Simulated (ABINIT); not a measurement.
# Quasiparticle gap of TlBr (Pm-3m) in ABINIT, part 2 of 2

Aim: the G0W0 gap of TlBr (Pm-3m) on PBE, step by step.

ABINIT 10.8.3; PBE and many-body steps on it, plane waves. Known limits of the many-body steps: not at the basis limit; exchange with frozen shells missing; no spin-orbit coupling; coarse k mesh.

So far. Step 2 (Ground state): The gap is direct, at (0.500, 0.000, 0.000). Step 3 (Bands along the symmetry lines): The gap is 1.863 eV, as in the run before at this level.

## (4) Empty states on the mesh, 2×2×2 mesh, 39 bands

Level of this step: DFT, PBE, plane waves, norm-conserving pseudopotentials (ABINIT).

The sums over transitions need many empty states on a uniform mesh; this step solves for them.

Contents of run.abi:

```
acell 3*1.0 Angstrom
rprim 
  3.980000000000 0.000000000000 0.000000000000
  0.000000000000 3.980000000000 0.000000000000
  0.000000000000 0.000000000000 3.980000000000
ntypat 2
znucl 81 35
natom 2
typat 1 2
xred 
  0.000000000000 0.000000000000 0.000000000000
  0.500000000000 0.500000000000 0.500000000000
pp_dirpath "pseudos"
pseudos "Tl.upf, Br.upf"
ecut 27
ngkpt 2 2 2
nshiftk 1
shiftk 0 0 0
kptopt 1
chksymbreak 0
iscf -2
irdden 1
istwfk *1
nband 39
nbdbuf 4
tolwfr 1e-09
nstep 60
prtvol 0
indata_prefix "in"
outdata_prefix "out"
tmpdata_prefix "tmp"
```

Command:

```
> OMP_NUM_THREADS=1 mpirun -n 4 abinit run.abi > log
```

Numbers of over 12 decimals in the logs are rounded to 6 here.

The program printed:

```text
.Version 10.8.3 of ABINIT. v10.8.2 released Aug 2026.

 Symmetries : space group Pm -3 m (#221); Bravais cP (primitive cubic)
[... echo of the input left out ...]
== DATASET  1 ==================================================================
-   mpi_nproc: 4, omp_nthreads: 1 (-1 if OMP is not activated)

--- !DatasetInfo
iteration_state: {dtset: 1, }
dimensions: {natom: 2, nkpt: 4, mband: 39, nsppol: 1, nspinor: 1, nspden: 1, mpw: 2897, }
cutoff_energies: {ecut:  27.0, pawecutdg:  -1.0, }
electrons: {nelect:   2.00000000E+01, charge:   0.00000000E+00, occopt:   1.00000000E+00, tsmear:   1.00000000E-02, }

 Real(R)+Recip(G) space primitive vectors, cartesian coordinates (Bohr,Bohr^-1):
 R(1)=  7.5211100  0.0000000  0.0000000  G(1)=  0.1329591  0.0000000  0.0000000
 R(2)=  0.0000000  7.5211100  0.0000000  G(2)=  0.0000000  0.1329591  0.0000000
 R(3)=  0.0000000  0.0000000  7.5211100  G(3)=  0.0000000  0.0000000  0.1329591
 Unit cell volume ucvol=  4.2544735E+02 bohr^3
 Angles (23,13,12)=  9.00000000E+01  9.00000000E+01  9.00000000E+01 degrees

 getcut: wavevector=  0.0000  0.0000  0.0000  ngfft=  36  36  36
         ecut(hartree)=     27.000   => boxcut(ratio)=   2.04632

--- Pseudopotential description ------------------------------------------------
- Tl Generated using ONCVPSP code by D. R. Hamann
- 81.00000  13.00000  171031                  znucl, zion, pspdat
12 -101130 2 -1 2032                          pspcod,pspxc,lmax,lloc,mmax
     nproj     2     2     2
  pspatm : epsatm=   37.39256818
         --- l  ekb(1:nproj) -->
             0    6.295440    0.907352
             1    4.391343    0.897014
             2   -2.699491   -0.589612
 pspatm: atomic psp has been read  and splines computed

- Br Generated using ONCVPSP code by D. R. Hamann
- 35.00000   7.00000  171031                  znucl, zion, pspdat
12 -101130 2 -1 1098                          pspcod,pspxc,lmax,lloc,mmax
     nproj     2     2     2
  pspatm : epsatm=   11.64859065
         --- l  ekb(1:nproj) -->
[...]
pspatm: atomic psp has been read  and splines computed

--------------------------------------------------------------------------------

================================================================================
 prteigrs : about to open file out_EIG
 Non-SCF case, kpt    1 (  0.00000  0.00000  0.00000), residuals and eigenvalues=
  3.99E-10  1.44E-10  9.79E-10  3.30E-10  6.85E-10  7.52E-10  3.79E-10  1.01E-10
  1.74E-10  7.68E-10  2.58E-10  5.53E-10  1.62E-10  2.23E-10  8.21E-10  3.34E-10
  1.44E-10  3.70E-10  5.95E-10  3.17E-10  3.04E-10  9.10E-10  3.38E-10  7.77E-10
[...]
6.39E-10  4.45E-10  7.16E-10  1.44E-09  6.15E-09  1.00E-04  3.90E-04
 -4.2420E-01 -2.9061E-01 -2.9061E-01 -2.8411E-01 -2.8411E-01 -2.8411E-01
 -9.0381E-02  3.2800E-02  3.2800E-02  3.2800E-02  3.3848E-01  3.3848E-01
  3.4607E-01  3.4607E-01  3.4607E-01  4.9017E-01  5.7558E-01  5.7558E-01
  5.7558E-01  6.4485E-01  6.4485E-01  6.4485E-01  6.6634E-01  6.6634E-01
  8.3858E-01  8.3858E-01  8.3858E-01  8.6891E-01  9.5876E-01  9.5876E-01
  9.5876E-01  1.0242E+00  1.1547E+00  1.1547E+00  1.2016E+00  1.2016E+00
[...]
prteigrs : prtvol=0 or 1, do not print more k-points.

--- !ResultsGS
iteration_state: {dtset: 1, }
comment   : Summary of ground state results
lattice_vectors:
- [  7.5211100,   0.0000000,   0.0000000, ]
- [  0.0000000,   7.5211100,   0.0000000, ]
- [  0.0000000,   0.0000000,   7.5211100, ]
lattice_lengths: [   7.52111,    7.52111,    7.52111, ]
lattice_angles: [ 90.000,  90.000,  90.000, ] # degrees, (23, 13, 12)
lattice_volume:   4.2544735E+02
convergence: {deltae:  0.000E+00, res2:  0.000E+00, residm:  9.830E-10, diffor:  0.000E+00, }
etotal    :  -7.66013434E+01
entropy   :   0.00000000E+00
fermie    :   8.04876558E-02
cartesian_stress_tensor: null
pressure_GPa: null
xred      :
- [  0.0000E+00,   0.0000E+00,   0.0000E+00, Tl]
- [  5.0000E-01,   5.0000E-01,   5.0000E-01, Br]
cartesian_forces: null
force_length_stats: {min: null, max: null, mean: null, }

 Integrated electronic density in atomic spheres:
 ------------------------------------------------
 Atom  Sphere_radius  Integrated_density
[...]
================================================================================

 ----iterations are completed or convergence reached----

 Mean square residual over all n,k,spin=   47.631E-11; max=  98.303E-11
 reduced coordinates (array xred) for    2 atoms
       0.000000000000      0.000000000000      0.000000000000
       0.500000000000      0.500000000000      0.500000000000

 cartesian coordinates (angstrom) at end:
    1      0.000000     0.000000     0.000000
    2      1.990000     1.990000     1.990000
 length scales=  1.889726125908  1.889726125908  1.889726125908 bohr
              =  1.000000000000  1.000000000000  1.000000000000 angstroms
 prteigrs : about to open file out_EIG
 Eigenvalues (hartree) for nkpt=   4  k points:
 kpt#   1, nband= 39, wtk=  0.12500, kpt=  0.0000  0.0000  0.0000 (reduced coord)
[...]
0.57558    0.57558    0.57558    0.64485    0.64485    0.64485    0.66634    0.66634
   0.83858    0.83858    0.83858    0.86891    0.95876    0.95876    0.95876    1.02424
   1.15468    1.15468    1.20155    1.20155    1.20155    1.35500    1.37398
 prteigrs : prtvol=0 or 1, do not print more k-points.

== END DATASET(S) ==============================================================
================================================================================

 -outvars: echo values of variables after computation  --------
            nband          39
             nkpt           4
          spgroup         221
 [... the other variables as echoed above ...]

 Calculation completed.
```

Elapsed: 3.5 s, on 4 MPI ranks of Arm Neoverse V2, shared host; peak memory 0.25 GiB; 14 s of CPU time.

This step gave:

* gap: 1.863 eV
* k of the valence top: 0.5, 0, 0
* k of the conduction bottom: 0.5, 0, 0
* least direct gap: 1.863 eV
* k points computed: 4
* lowest point of the top converged band, above the valence top: 24.24 eV

On this mesh the gap is 1.863 eV.

## (5) Screening, 2×2×2 mesh, 35 bands, screening to 87.1 eV

The RPA dielectric matrix is built and inverted for each q.

This step: RPA screening on PBE, plane waves, norm-conserving pseudopotentials.

run.abi: that of step 4 with these lines changed.

```diff
@@ -20,10 +20,11 @@
 chksymbreak 0
-iscf -2
-irdden 1
 istwfk *1
-nband 39
-nbdbuf 4
-tolwfr 1e-09
-nstep 60
-prtvol 0
+occopt 1
+irdwfk 1
+optdriver 3
+nband 35
+ecuteps 3.2
+inclvkb 2
+awtr 1
+symchi 1
 indata_prefix "in"
```

The program printed:

```text
.Version 10.8.3 of ABINIT. v10.8.2 released Aug 2026.

 Symmetries : space group Pm -3 m (#221); Bravais cP (primitive cubic)
[... echo of the input left out ...]
== DATASET  1 ==================================================================
-   mpi_nproc: 4, omp_nthreads: 1 (-1 if OMP is not activated)

--- !DatasetInfo
iteration_state: {dtset: 1, }
dimensions: {natom: 2, nkpt: 4, mband: 35, nsppol: 1, nspinor: 1, nspden: 1, mpw: 2897, }
cutoff_energies: {ecut:  27.0, pawecutdg:  -1.0, }
electrons: {nelect:   2.00000000E+01, charge:   0.00000000E+00, occopt:   1.00000000E+00, tsmear:   1.00000000E-02, }

 SCREENING: Calculation of the susceptibility and dielectric matrices

 Based on a program developped by R.W. Godby, V. Olevano, G. Onida, and L. Reining.
 Incorporated in ABINIT by V. Olevano, G.-M. Rignanese, and M. Torrent.
.Using double precision arithmetic ; gwpc =  8

[... cell and pseudopotentials left out ...]
--------------------------------------------------------------------------------

 ==== K-mesh for the wavefunctions ====
 Number of points in the irreducible wedge :     4
[... list of points left out ...]
 Together with 48 symmetry operations and time-reversal symmetry
 yields     8 points in the full Brillouin Zone.

 ==== Q-mesh for the screening function ====
 Number of points in the irreducible wedge :     4
[... list of points left out ...]
 Together with 48 symmetry operations and time-reversal symmetry
 yields     8 points in the full Brillouin Zone.

 setmesh: FFT mesh size selected  =    24x   24x   24
          total number of points  =        13824

 vcoul_init : cutoff-mode = AUXILIARY_FUNCTION
 q-points for optical limit:   1
     1)      0.000010    0.000020    0.000030

- screening: taking advantage of time-reversal symmetry
- Maximum band index for partially occupied states nbvw = 10
- Remaining bands to be divided among processors   nbcw = 25
- Number of bands treated by each node ~6

 Number of electrons calculated from density =   20.0000; Expected =   20.0000
 average of density, n =  0.047009
 r_s =    1.7189
 omega_plasma =   20.9145 [eV]

 calculating chi0 at frequencies [eV] :
  1    0.000000E+00    0.000000E+00
  2    0.000000E+00    2.091451E+01

--------------------------------------------------------------------------------
  q-point number  1        q = ( 0.000000, 0.000000, 0.000000) [r.l.u.]
--------------------------------------------------------------------------------
[... chi0 elements left out ...]
 For q-point:  0.000010 0.000020 0.000030
  dielectric constant =  15.9534
  dielectric constant without local fields =  18.1152

  Average fulfillment of the sum rule on Im[epsilon] for q-point    1 :     43.31  [%]
[... wings left out ...]
  q-point number  2        q = ( 0.500000, 0.000000, 0.000000) [r.l.u.]
--------------------------------------------------------------------------------
[... chi0 elements left out ...]
  Average fulfillment of the sum rule on Im[epsilon] for q-point    2 :     62.75  [%]

 [... 2 further q-points ...]
```

The job ended after 2.5 s (4 MPI ranks; peak memory 0.09 GiB).

Numbers from this step:

```yaml
eps_infinity_with_local_fields_on_this_mesh_along_the_program_s_q_direction: 15.95
the_same_without_local_fields: 18.12
plasma_frequency: 20.91 eV
plane_waves_in_the_screening_matrix: 123
```

Local fields lower ε∞ by 12 %. On a Γ-centred mesh this coarse the value itself is usually too large, while a short band sum pulls it down.

## (6) Self-energy, 2×2×2 mesh, 35 bands, screening to 87.1 eV

The self-energy is evaluated for the states that the input lists, and the levels follow from it, in one-shot runs by the linearised quasiparticle equation.

This step: G0W0 on PBE, plane waves, norm-conserving pseudopotentials.

run.abi: that of step 5 with these lines changed.

```diff
@@ -23,8 +23,17 @@
 irdwfk 1
-optdriver 3
+optdriver 4
 nband 35
+gwcalctyp 0
+ecutsigx 27
+symsigma 1
+nkptgw 2
+kptgw 
+  0.5000000000 0.0000000000 0.0000000000
+  0.0000000000 0.0000000000 0.0000000000
+bdgw 
+  8 13
+  8 12
 ecuteps 3.2
-inclvkb 2
-awtr 1
-symchi 1
+irdscr 1
+ppmodel 1
 indata_prefix "in"
```

The program printed:

```text
.Version 10.8.3 of ABINIT. v10.8.2 released Aug 2026.

 Symmetries : space group Pm -3 m (#221); Bravais cP (primitive cubic)
[... echo of the input left out ...]
== DATASET  1 ==================================================================
-   mpi_nproc: 4, omp_nthreads: 1 (-1 if OMP is not activated)

--- !DatasetInfo
iteration_state: {dtset: 1, }
dimensions: {natom: 2, nkpt: 4, mband: 35, nsppol: 1, nspinor: 1, nspden: 1, mpw: 2897, }
cutoff_energies: {ecut:  27.0, pawecutdg:  -1.0, }
electrons: {nelect:   2.00000000E+01, charge:   0.00000000E+00, occopt:   1.00000000E+00, tsmear:   1.00000000E-02, }

 SIGMA: Calculation of the GW corrections

 Based on a program developped by R.W. Godby, V. Olevano, G. Onida, and L. Reining.
 Incorporated in ABINIT by V. Olevano, G.-M. Rignanese, and M. Torrent.
.Using double precision arithmetic ; gwpc =  8

[... cell and pseudopotentials left out ...]
--------------------------------------------------------------------------------

 ==== K-mesh for the wavefunctions ====
 Number of points in the irreducible wedge :     4
[... list of points left out ...]
 Together with 48 symmetry operations and time-reversal symmetry
 yields     8 points in the full Brillouin Zone.

 ==== Q-mesh for screening function ====
 Number of points in the irreducible wedge :     4
[... list of points left out ...]
 Together with 48 symmetry operations and time-reversal symmetry
 yields     8 points in the full Brillouin Zone.

 vcoul_init : cutoff-mode = AUXILIARY_FUNCTION
 q-points for optical limit:   1
     1)      0.000010    0.000020    0.000030
 setmesh: FFT mesh size selected  =    36x   36x   36
          total number of points  =        46656

 Number of electrons calculated from density =   20.0000; Expected =   20.0000
 average of density, n =  0.047009
 r_s =    1.7189
 omega_plasma =   20.9145 [eV]

 === KS Band Gaps ===
  >>>> For spin  1
   Minimum direct gap =   1.8632 [eV], located at k-point      :   0.5000  0.0000  0.0000
   Fundamental gap    =   1.8632 [eV], Top of valence bands at :   0.5000  0.0000  0.0000
                                       Bottom of conduction at :   0.5000  0.0000  0.0000
 SIGMA fundamental parameters:
 PLASMON POLE MODEL  1
 number of plane-waves for SigmaX                 2897
 number of plane-waves for SigmaC and W            123
 number of plane-waves for wavefunctions          2897
 number of bands                                    35
 number of independent spin polarizations            1
 number of spinorial components                      1
 number of k-points in IBZ                           4
 number of q-points in IBZ                           4
 number of symmetry operations                      48
 number of k-points in BZ                            8
 number of q-points in BZ                            8
 number of frequencies for dSigma/dE                 9
 frequency step for dSigma/dE [eV]                0.25
 number of omega for Sigma on real axis              0
 max omega for Sigma on real axis  [eV]           0.00
 zcut for avoiding poles [eV]                     0.10

 EPSILON^-1 parameters (SCR file):
 dimension of the eps^-1 matrix on file            123
 dimension of the eps^-1 matrix used               123
 number of plane-waves for wavefunctions          2897
 number of bands                                    35
 number of q-points in IBZ                           4
 number of frequencies                               2
 number of real frequencies                          1
 number of imag frequencies                          1

 matrix elements of self-energy operator (all in [eV])

 Perturbative Calculation

--- !SelfEnergy_ee
iteration_state: {dtset: 1, }
kpoint     : [   0.500,    0.000,    0.000, ]
spin       : 1
KS_gap     :    1.863
QP_gap     :    2.248
Delta_QP_KS:    0.385
data: !SigmaeeData |
     Band     E0 <VxcDFT>   SigX SigC(E0)      Z dSigC/dE  Sig(E)    E-E0       E
        8   1.391 -13.101 -16.613   3.516   0.780  -0.282 -13.098   0.003   1.394
        9   1.391 -13.101 -16.613   3.516   0.780  -0.282 -13.098   0.003   1.394
       10   2.190 -13.375 -15.870   2.478   0.793  -0.261 -13.388  -0.013   2.178
       11   4.053  -8.537  -5.207  -2.873   0.816  -0.225  -8.164   0.372   4.426
       12   7.964  -9.384  -5.600  -2.976   0.815  -0.228  -8.726   0.658   8.621
       13   7.964  -9.384  -5.600  -2.976   0.815  -0.228  -8.726   0.658   8.621

--- !SelfEnergy_ee
iteration_state: {dtset: 1, }
kpoint     : [   0.000,    0.000,    0.000, ]
spin       : 1
KS_gap     :    8.318
QP_gap     :    9.172
Delta_QP_KS:    0.854
data: !SigmaeeData |
     Band     E0 <VxcDFT>   SigX SigC(E0)      Z dSigC/dE  Sig(E)    E-E0       E
        8   0.893 -12.426 -16.077   3.501   0.777  -0.287 -12.543  -0.117   0.775
        9   0.893 -12.426 -16.077   3.501   0.777  -0.287 -12.543  -0.117   0.775
       10   0.893 -12.426 -16.077   3.501   0.777  -0.287 -12.543  -0.117   0.775
       11   9.211  -7.982  -3.334  -3.736   0.808  -0.238  -7.245   0.737   9.947
       12   9.211  -7.982  -3.334  -3.736   0.808  -0.238  -7.245   0.737   9.947

== END DATASET(S) ==============================================================
================================================================================

 -outvars: echo values of variables after computation  --------
           etotal      0.0000000000E+00
            nband          35
             nkpt           4
          spgroup         221
 [... the other variables as echoed above ...]

 Calculation completed.
```

Run time: 2.5 s. Hardware: 4 MPI ranks; peak memory 0.12 GiB; 9.7 s of CPU time.

Numbers from this step:

* G0W0 gap on the points computed: 2.248 eV
* starting gap on the mesh: 1.863 eV
* k of the valence top: 0.5, 0, 0
* k of the conduction bottom: 0.5, 0, 0
* Z at the valence top: 0.793
* Z at the conduction bottom: 0.816
* least direct G0W0 gap on the computed points: 2.248 eV

The gap on the mesh goes from 1.86 eV to 2.25 eV, a correction of +0.38 eV.

Limits: finite bands, cutoff and mesh; exchange with frozen shells missing; no spin-orbit coupling; coarse k mesh. v1 is the top filled band, c1 the lowest empty one. Levels before and after the correction, in eV, zero at the valence-band top of each column:

|  | conduction bottom | valence top |
| --- | --- | --- |
| Kohn-Sham | 1.86 | 0.00 |
| G0W0 | 2.25 | 0.00 |

|  | level | energy (eV) |
| --- | --- | --- |
| Kohn-Sham | (0.5 0 0) v3-v2 | -0.799 |
| Kohn-Sham | (0.5 0 0) v1 | 0.000 |
| Kohn-Sham | (0.5 0 0) c1 | 1.863 |
| Kohn-Sham | (0.5 0 0) c2-c3 | 5.773 |
| G0W0 | (0.5 0 0) v3-v2 | -0.784 |
| G0W0 | (0.5 0 0) v1 | 0.000 |
| G0W0 | (0.5 0 0) c1 | 2.248 |
| G0W0 | (0.5 0 0) c2-c3 | 6.443 |

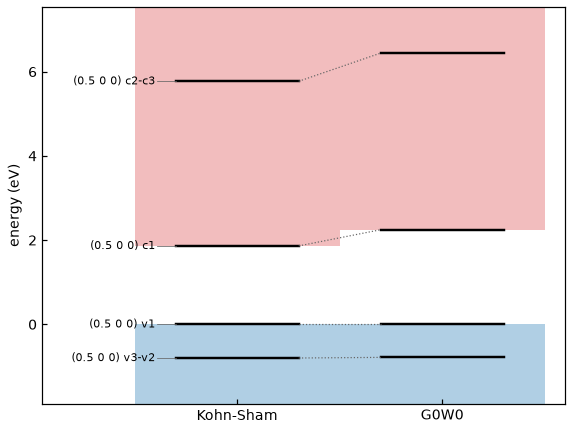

Levels before and after the correction. Shaded: valence and conduction bands.

## (7) Where the time went

Times are wall times on 4 MPI ranks of Arm Neoverse V2, shared host, good to a factor of about two.

| step | time | share | memory (GiB) |
| --- | --- | --- | --- |
| ground state | 6.8 s | 29 % | 0.28 |
| bands along the symmetry lines | 8 s | 34 % | 0.28 |
| empty states on the mesh | 3.5 s | 15 % | 0.25 |
| screening | 2.5 s | 11 % | 0.09 |
| self-energy | 2.5 s | 11 % | 0.12 |

## (8) Summary of results

- PBE gap: 1.86 eV, direct
- G0W0 gap on the mesh: 2.25 eV
- GW settings: 2×2×2 mesh, 35 bands, screening to 87.1 eV, Godby-Needs plasmon pole
- known limits: not at the basis limit; exchange with frozen shells missing; no spin-orbit coupling; coarse k mesh

**Reading.** G0W0 moves the gap on the mesh from 1.86 eV to 2.25 eV (+0.38 eV), with Z of 0.79 and 0.82 at the edges. Local fields lower the RPA ε∞ on this mesh from 18.12 to 15.95; a Γ-centred mesh this coarse tends to raise both, most where the direct gap is narrow, while a short band sum lowers them. Only 2 of the mesh's irreducible points were corrected, so a valley elsewhere could overtake. Bands and cutoff are finite, so the gap is not at the basis limit. The miss can reach some tenths of an eV and take either sign; the mesh is an error of its own. In the G0W0 run levels were corrected at 2 k points alone, so a gap called «on the mesh» is the least over those, and an edge elsewhere would be missed. The 2×2×2 mesh is coarse for this cell, which bears on the long-range parts of exchange and screening. Where an edge is built on 6p states of lead, bismuth or thallium, scalar-relativistic gaps usually stand too wide, by a few tenths to over one eV. The norm-conserving file of at least one element keeps a d shell over frozen s and p shells of the same row. Exchange with those shells is missing from the self-energy, an error of 0.3 to 0.9 eV in cases checked, whose sign depends on which edge lies on those atoms. The many-body steps are scalar-relativistic: spin-orbit coupling is not in them.

[Paths, hosts, dates, memory and timing lines, banners, echoed tables and standing remarks are left out of the program output.]

[Logs are printed without paths, hosts, clocks, repeated set-up lines and the standing remarks that a program may print on its own settings, such as how far it seeks lower states.]

[Runs of the session that timed out or met a known fault of the program may be left out.]

[Hosts, paths, dates, database ids (printed as entryN), source tags and the programs' standing remarks are cut or masked in the printed files.]

[G0W0 gaps are taken among the corrected bands and points alone; a level outside them can change the order at an edge.]

[Where the unnamed code stands beside ABINIT at settings called matched, ABINIT's density can come from a denser mesh and the files from another edition; pairs whose starting gaps differed by over 0.03 eV were left out, so agreement reads better than it is.]
